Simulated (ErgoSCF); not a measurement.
# C5H5N (SMILES c1ccncc1) at HF/cc-pVDZ

What is the vertical singlet–triplet gap of C5H5N at HF/cc-pVDZ? 

The calculation is run with ErgoSCF 3.8.

4 further runs of the same task are left out: 4 set aside as unsound or not needed. Runs told in other sessions of the task aren't counted.

**What was measured.**

NIST CCCBDB quotes, for the gas: dipole moment 2.19 D.

How close the calculation comes is told below.

**1. The molecule**

C5H5N: 11 atoms, total charge 0, spin state singlet. SMILES: `c1ccncc1`. The shape is that of a PBE0-D4/def2-TZVP optimisation.

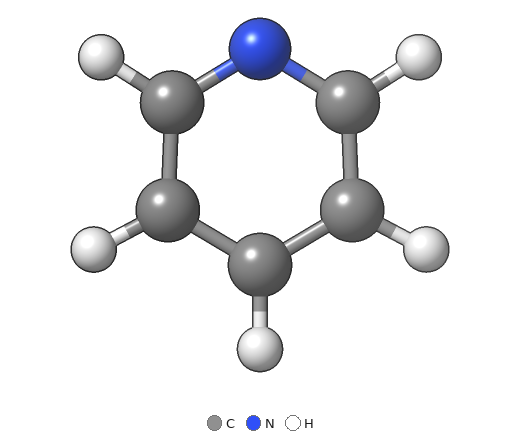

Viewed from a chosen angle; carbon grey, nitrogen blue, hydrogen white.

**2. A single-point energy at HF/cc-pVDZ**

File input.ego:

```
set_nthreads("env")
tmpdir = "."
scf.max_number_of_iterations = 120
scf.output_mulliken_pop = 1
scf.use_diagonalization = 1
basis = "cc-pVDZ"
molecule_inline Angstrom
C  -0.667720 -0.765770 -0.614490
C  -0.421430 -0.964970 0.733820
C  0.365230 -0.040170 1.405070
N  0.898380 1.030300 0.826760
C  0.654450 1.209600 -0.466670
C  -0.117950 0.346400 -1.230180
H  -1.277400 -1.465020 -1.175580
H  -0.829020 -1.819610 1.260330
H  0.577170 -0.167840 2.463300
H  1.099920 2.091180 -0.919930
H  -0.281610 0.545900 -2.282410
EOF
run "HF"
```

The basis set cc-pVDZ is read from a file made from the Basis Set Exchange's data (not shown).

Launch:

```console
$ ergo input.ego
```

The log of the run:

```text
[...]
INSC SCF_general constructor, number of basis functions: 109
[...]
INSC Energy   1 =        -88.73041847528
[...]
INDE E_LUMO =          0.11918539314
[...]
INSC Energy  19 =       -246.71561718435  ( diff     -0.000000000001648 )
[...]
RESC CONVERGED after  19 iterations.
RESC FINAL ENERGY:       -246.71561718435
[...]
INSC SCF: dipole_moment_x [atomic units] =      -0.48329376
INSC SCF: dipole_moment_y [atomic units] =      -0.55427482
INSC SCF: dipole_moment_z [atomic units] =      -0.44477582
[...]
```

Run time: 5 min. Hardware: 1 thread of Arm Neoverse N1, shared host; peak memory 0.49 GiB.

**3. The triplet at the same level**

File run.inp:

```
# C5H5N, HF
set_nthreads(1)
molecule_inline Angstrom
C       -0.667720      -0.765770      -0.614490
C       -0.421430      -0.964970       0.733820
C        0.365230      -0.040170       1.405070
N        0.898380       1.030300       0.826760
C        0.654450       1.209600      -0.466670
C       -0.117950       0.346400      -1.230180
H       -1.277400      -1.465020      -1.175580
H       -0.829020      -1.819610       1.260330
H        0.577170      -0.167840       2.463300
H        1.099920       2.091180      -0.919930
H       -0.281610       0.545900      -2.282410
EOF
basis = "cc-pVDZ"
scf.use_diagonalization = 1
charge = 0
scf.output_mulliken_pop = 1
spin_polarization = 2
scf.max_number_of_iterations = 120
tmpdir = "."
run "HF"
```

The basis set cc-pVDZ is read from a file made from the Basis Set Exchange's data (not shown).

Launch:

```console
$ ergo < run.inp
```

The log of the run:

```text
[...]
INSC SCF_general constructor, number of basis functions: 109
[...]
INSC Energy   1 =        -88.75424785192
[...]
INDE E_LUMO =          0.04330286958
[...]
INSC Energy  24 =       -246.58092274999  ( diff     -0.000000000007162 )
[...]
RESC CONVERGED after  24 iterations.
RESC FINAL ENERGY:       -246.58092274999
RESC FINAL <S2> =          2.32987913535
[...]
INSC SCF: dipole_moment_x [atomic units] =       0.11137177
INSC SCF: dipole_moment_y [atomic units] =       0.12769707
INSC SCF: dipole_moment_z [atomic units] =       0.10247573
[...]
```

It took 9.9 min on 1 thread of Arm Neoverse N1, shared host; peak memory 0.49 GiB.

**4. Summary of results**

Level: HF/cc-pVDZ.

| quantity | value |
| --- | --- |
| singlet: total energy | -246.71562 Eh |
| singlet: dipole moment | 2.18 D |
| triplet: total energy | -246.58092 Eh |
| triplet: dipole moment | 0.50 D |
| triplet: ⟨S²⟩ | 2.330 |
| vertical energy of the triplet above the singlet | 3.665 eV |

**Reading.** At this shape the triplet lies 3.67 eV (85 kcal/mol) above the singlet. At HF/cc-pVDZ: Experiment gives 2.19 D for the dipole moment (NIST CCCBDB), so the computed value is within 0.01 D. ⟨S²⟩ (triplet) is 2.33 where a pure triplet has 2.00: the reference is spin-contaminated. Mulliken charges (triplet) run from -0.21 on N4 to +0.13 on C3.
